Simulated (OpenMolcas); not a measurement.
**Fe⁴⁺ among point charges: CASSCF levels and susceptibility**

Aim: the splitting of the states of Fe⁴⁺ in the field of 6 point charges, its lowest levels with spin-orbit coupling and its magnetic susceptibility.

The numbers are computed with OpenMolcas 26.06 (state-averaged CASSCF, spin-orbit coupling by RASSI with atomic mean-field integrals), except any that are marked as measured or tabulated.

1 further run of the same task is left out (set aside as unsound or not needed).

**1. The system**

| Quantity | Value |
| --- | --- |
| Species | Fe⁴⁺ (iron, Z = 26, 22 electrons) |
| Basis | ANO-RCC-VDZP [5s4p2d1f], 34 functions |
| Scalar Hamiltonian | DKH2, point nucleus |
| Inactive shells | 1s 2s 2p 3s 3p |
| Active space | 4 electrons in 5 orbitals (3d) |
| Some configurations of this space | 3d4 |
| Orbitals | optimised for each spin and parity, averaged over all roots |

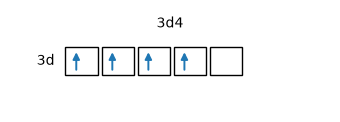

The shells outside the core, filled by Hund's rule for the drawing.

The ion sits among 6 point charges of -2 e arranged as a trigonal antiprism (D3d), 1.53 Å from the ion, with a polar angle of 50.9° against the regular 54.74°.

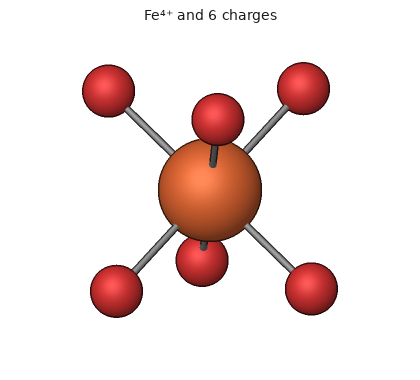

The ion and the point charges (red).

The work runs as a chain of OpenMolcas steps in one folder; each step below is one input file. Labels, J, g values, rates, χT and fits are worked out afterwards by a script from the matrices that RASSI stores. The input lists half of the charges; inversion (Group=XYZ) makes the rest.

**2. GATEWAY and SEWARD: basis and integrals**

Contents of a.inp:

```
&GATEWAY
Coord
1

Fe 0.0 0.0 0.0
Basis=ANO-RCC-VDZP
Group=XYZ
NoMove
AngMom=0.0 0.0 0.0
AMFI
XField
3 Angstrom 0
0.000000 1.187420 0.964849 -2.000000
1.028336 -0.593710 0.964849 -2.000000
1.028336 0.593710 -0.964849 -2.000000
&SEWARD
```

On the command line:

```bash
$ OMP_NUM_THREADS=1 MOLCAS_MEM=1689 MOLCAS_PROJECT=a pymolcas a.inp > a.log
```

The program printed:

```text
Basis set label: FE.ANO-RCC...5S4P2D1F.

      Electronic valence basis set:
      ------------------
      Associated Effective Charge  26.000000 au
      Associated Actual Charge     26.000000 au
      Nuclear Model: Point charge

      Shell  nPrim  nBasis  Cartesian Spherical Contaminant
         s      21       5        X
         p      15       4        X
         d      10       2                 X
         f       6       1                 X
                  Relativistic Douglas-Kroll-Hess integrals:
                    - DKH order of Hamiltonian: 2
                    - DKH order of Properties : 0
                  Atomic mean-field integrals
```

**3. Reference wave functions, quintets of even parity, 5 roots**

Contents of a.inp:

```
&RASSCF
FileOrb=start.orb
Symmetry=1
Spin=5
nActEl=4 0 0
Inactive=3 6
Ras2=5 0
CIRoot=5 5 1
SDav=5
CIMx=300
Iter=120 100
PrWF=0.3
OrbListing=Nothing
MaxOrb=0
>>> COPY $Project.JobIph JOB001
```

On the command line:

```bash
$ OMP_NUM_THREADS=1 MOLCAS_MEM=1689 MOLCAS_PROJECT=a pymolcas a.inp > a.log
```

start.orb holds the contracted functions of the basis, ordered by shell, or the orbitals of the step before.

The program printed, shortened:

```text
[...]
      Number of active orbitals                  5
[...]
      Spin quantum number                      2.0
[...]
      Active orbitals                            5   0
[...]
      Number of CSFs                             5
      Number of root(s) required                 5
[...]
      Convergence after 13 iterations
[...]
      Natural orbitals and occupation numbers for root  1
      sym 1:   1.000000   0.000000   1.000000   1.000000   1.000000
      Natural orbitals and occupation numbers for root  2
      sym 1:   1.000000   1.000000   1.000000  -0.000000   1.000000
      Natural orbitals and occupation numbers for root  3
      sym 1:   1.000000   1.000000   0.000000   1.000000   1.000000
::    RASSCF root number  1 Total energy:  -1284.13387865
::    RASSCF root number  2 Total energy:  -1284.13387864
::    RASSCF root number  3 Total energy:  -1284.10866334
::    RASSCF root number  4 Total energy:  -1284.08979186
::    RASSCF root number  5 Total energy:  -1284.08979185
```

**4. Reference wave functions, triplets of even parity, 45 roots**

Contents of a.inp:

```
&RASSCF
FileOrb=start.orb
Symmetry=1
Spin=3
nActEl=4 0 0
Inactive=3 6
Ras2=5 0
CIRoot=45 45 1
SDav=45
CIMx=300
Iter=120 100
PrWF=0.3
OrbListing=Nothing
MaxOrb=0
>>> COPY $Project.JobIph JOB002
```

On the command line:

```bash
$ OMP_NUM_THREADS=1 MOLCAS_MEM=1689 MOLCAS_PROJECT=a pymolcas a.inp > a.log
```

The program printed, shortened:

```text
[...]
      Number of active orbitals                  5
[...]
      Spin quantum number                      1.0
[...]
      Active orbitals                            5   0
[...]
      Number of CSFs                            45
      Number of root(s) required                45
[...]
      Convergence after 12 iterations
[...]
      Natural orbitals and occupation numbers for root  1
      sym 1:   0.059873   0.216675   0.997194   1.001041   1.725217
      Natural orbitals and occupation numbers for root  2
      sym 1:   0.059469   0.217087   1.006051   1.725083   0.992310
      Natural orbitals and occupation numbers for root  3
      sym 1:   0.097845   1.367077   0.660252   0.848013   1.026814
::    RASSCF root number  1 Total energy:  -1284.03259112
::    RASSCF root number  2 Total energy:  -1284.03259110
::    RASSCF root number  3 Total energy:  -1284.02284647
[...]
::    RASSCF root number 27 Total energy:  -1283.93660996
::    RASSCF root number 28 Total energy:  -1283.93230373
::    RASSCF root number 29 Total energy:  -1283.93230365
::    RASSCF root number 30 Total energy:  -1283.93051691
```

**5. Reference wave functions, singlets of even parity, 50 roots**

Contents of a.inp:

```
&RASSCF
FileOrb=start.orb
Symmetry=1
Spin=1
nActEl=4 0 0
Inactive=3 6
Ras2=5 0
CIRoot=50 50 1
SDav=50
CIMx=300
Iter=120 100
PrWF=0.3
OrbListing=Nothing
MaxOrb=0
>>> COPY $Project.JobIph JOB003
```

The program printed, shortened:

```text
[...]
      Number of active orbitals                  5
[...]
      Spin quantum number                      0.0
[...]
      Active orbitals                            5   0
[...]
      Number of CSFs                            50
      Number of root(s) required                50
[...]
      Convergence after  7 iterations
[...]
      Natural orbitals and occupation numbers for root  1
      sym 1:   1.732907   0.104161   1.079165   0.177277   0.906491
      Natural orbitals and occupation numbers for root  2
      sym 1:   0.104921   0.175964   1.733562   1.073842   0.911710
      Natural orbitals and occupation numbers for root  3
      sym 1:   0.176772   0.091216   1.820400   1.820392   0.091220
::    RASSCF root number  1 Total energy:  -1283.98277990
::    RASSCF root number  2 Total energy:  -1283.98277989
::    RASSCF root number  3 Total energy:  -1283.96478556
[...]
::    RASSCF root number 27 Total energy:  -1283.85575570
::    RASSCF root number 28 Total energy:  -1283.85526232
::    RASSCF root number 29 Total energy:  -1283.84776449
::    RASSCF root number 30 Total energy:  -1283.84776446
```

**6. RASSI: spin-orbit coupling between the states**

Contents of a.inp:

```
&RASSI
NrOfJobIphs=3 5 45 50
1 2 3 4 5
1 2 3 4 5 6 7 8 9 10 11 12 13 14 15 16 17 18 19 20 21 22 23 24 25 26 27
28 29 30 31 32 33 34 35 36 37 38 39 40 41 42 43 44 45
1 2 3 4 5 6 7 8 9 10 11 12 13 14 15 16 17 18 19 20 21 22 23 24 25 26 27
28 29 30 31 32 33 34 35 36 37 38 39 40 41 42 43 44 45 46 47 48 49 50
IphNames
JOB001
JOB002
JOB003
EJob
SpinOrbit
DIPRint=1.0
SOCoupling=1000.0
Subsets=2
Property=9
'ANGMOM' 1 'ANGMOM' 2 'ANGMOM' 3 'MLTPL  1' 1 'MLTPL  1' 2 'MLTPL  1' 3
'AMFI' 1 'AMFI' 2 'AMFI' 3
SOProperty=3
'ANGMOM' 1 'ANGMOM' 2 'ANGMOM' 3
```

The program printed, shortened:

```text
SPIN-FREE ENERGIES:
  (Shifted by EMIN (a.u.) =      -1284.1338786523)
 SF State       Relative EMIN(au)   Rel lowest level(eV)    D:o, cm**(-1)      L_eff
     1             0.0000000000        0.0000000000              0.0000         2.0
     2             0.0000000090        0.0000002443              0.0020         2.0
     3             0.0252153084        0.6861434967           5534.1205         2.0
     4             0.0440867971        1.1996628630           9675.9335         2.0
     5             0.0440868059        1.1996631030           9675.9355         2.0
     6             0.1012875335        2.7561741951          22230.0441         4.2
     7             0.1012875505        2.7561746589          22230.0478         4.2
     8             0.1110321807        3.0213395547          24368.7469         3.4
     9             0.1110322176        3.0213405593          24368.7550         3.4
    10             0.1219832381        3.3193330076          26772.2262         4.0
[...]
Eigenvalues of complex Hamiltonian:
   -----------------------------------
  (Shifted by EMIN (a.u.) =      -1284.1338786523)
 SO State       Relative EMIN(au)   Rel lowest level(eV)    D:o, cm**(-1)     J-value
     1            -0.0009764584        0.0000000000              0.0000         2.0
     2            -0.0009764582        0.0000000069              0.0001         2.0
     3            -0.0008119209        0.0044772941             36.1118         2.3
     4            -0.0005191872        0.0124429848            100.3594         2.6
     5            -0.0002862151        0.0187824775            151.4909         2.6
     6            -0.0002862067        0.0187827047            151.4927         2.6
     7             0.0001006954        0.0293108486            236.4079         2.5
     8             0.0001006956        0.0293108540            236.4080         2.5
     9             0.0005413693        0.0413021949            333.1247         2.1
    10             0.0005423860        0.0413298607            333.3478         2.1
    11             0.0251466544        0.7108461138           5733.3606         2.4
[...]
```

These steps: 23 s of run time, 1 thread of Arm Neoverse V1, shared host.

States without spin-orbit coupling:

```
  state  degeneracy  E (cm-1)  free-ion L (%)
     5E           2         0         D (100)
    5A1           1      5534         D (100)
     5E           2      9676         D (100)
     3E           2     22230          H (70)
     3E           2     24369          G (28)
    3A2           1     26772          H (63)
     3E           2     27759          H (73)
    3A2           1     28804          P (41)
     3E           2     29265          H (77)
    3A1           1     29817          H (54)
     3E           2     31731          G (52)
    3A2           1     32880          F (98)
     1E           2     33162          I (75)
     3E           2     34639          H (59)
    3A1           1     34744          G (72)
     3E           2     35701          G (61)
    1A1           1     37112          I (52)
    3A1           1     37204          H (39)
    3A2           1     37748          H (67)
     1E           2     38274          G (51)
     3E           2     38720          G (40)
singlet           1     39370          I (62)
    3A2           1     39774          G (66)
singlet           1     40101          I (70)
```

With spin-orbit coupling:

```tsv
E (cm-1)	Degeneracy	Label	2S+1	g
0.0	2	E	5	0.00 0.00 6.57
36.1	1	A1	5	
100.4	1	A2	5	
151.5	2	E	5	0.00 0.00 1.30
236.4	2	E	5	0.00 0.00 5.06
333.1	1	A1	5	
333.3	1	A2	5	
5733	2	E	5	0.00 0.00 7.98
5748	2	E	5	0.00 0.00 3.99
5753	1	A1	5	
9450	2		5	0.00 0.00 5.00
9669	2	E	5	0.00 0.00 0.93
9881	2	E	5	0.00 0.00 3.13
10083	1	A2	5	
10091	1	A1	5	
10289	2	E	5	0.00 0.00 11.25
22336	1	A1	3	
22361	2	E	3	0.00 0.00 2.67
22369	1	A2	3	
22409	2	E	3	0.00 0.00 1.02
24309	1	A1	3	
24396	1	A2	3	
24494	2	E	3	0.00 0.00 0.09
24696	2	E	3	0.00 0.00 3.19
```

The table of states holds 24 of 67 computed; the rest, higher up, is left out. Principal g values are given for doublets only; a zero marks a field direction without first-order Zeeman splitting.

Powder χT (cm³ K/mol): 1.41 at 2 K, 1.49 at 5 K, 1.63 at 10 K, 1.83 at 20 K, 2.08 at 50 K, 2.29 at 100 K, 2.43 at 150 K, 2.52 at 200 K, 2.59 at 250 K, 2.64 at 300 K.

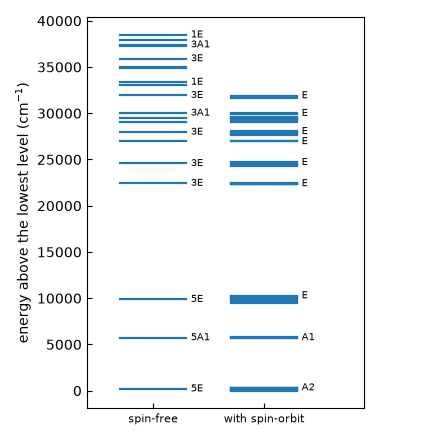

The states in the field without (left) and with (right) spin-orbit coupling.

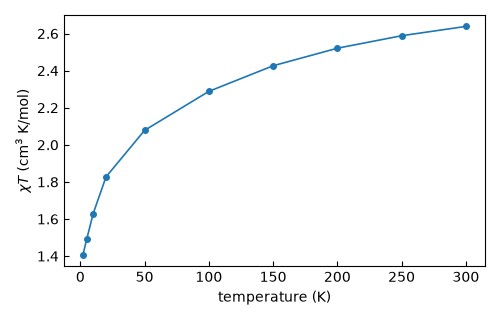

χT against temperature.

Orbitals of the lowest block (energies include the constant potential of the surroundings):

| shell | space | energy (hartree) | mean occupation | ⟨r²⟩ (bohr²) |
| --- | --- | --- | --- | --- |
| 1s | inactive | -261.7686 | 2.000 | 0.00455 |
| 2s | inactive | -30.5860 | 2.000 | 0.0830 |
| 2p | inactive | -25.6523 | 6.000 | 0.0677 |
| 3s | inactive | -2.2673 | 2.000 | 0.746 |
| 3p | inactive | -0.7494 | 6.000 | 0.812 |
| 3d | RAS2 |  | 4.000 | 1.14 |

**7. What came out**

| quantity | value |
| --- | --- |
| method | CASSCF |
| spin-free ground state | 5E, 2-fold in its orbital part |
| first state of the same spin within the active space | 5A1 at 5530 cm⁻¹ |
| lowest level | 2-fold E, g = 0.00, 0.00, 6.57 |
| next level | 36.1 cm⁻¹ |
| χT at 300 K | 2.64 cm³ K/mol |
| effective moment at 300 K | 4.59 μB |

The spin-free ground state (5E) comes to 100 % from free-ion D terms and keeps the highest spin of the shell. χT at 300 K is 2.64, against 3.01 cm³ K/mol for the spin alone, so spin-orbit coupling lowers it. An active space of the d shell alone favours high spin; real ions in strong fields can be low spin. The field of point charges can differ much from that of real complexes. With metal d orbitals alone active, the gaps between spin states are rough; where two lie within a few thousand cm-1, their order is open. This is an electrostatic model: the charges have no orbitals.
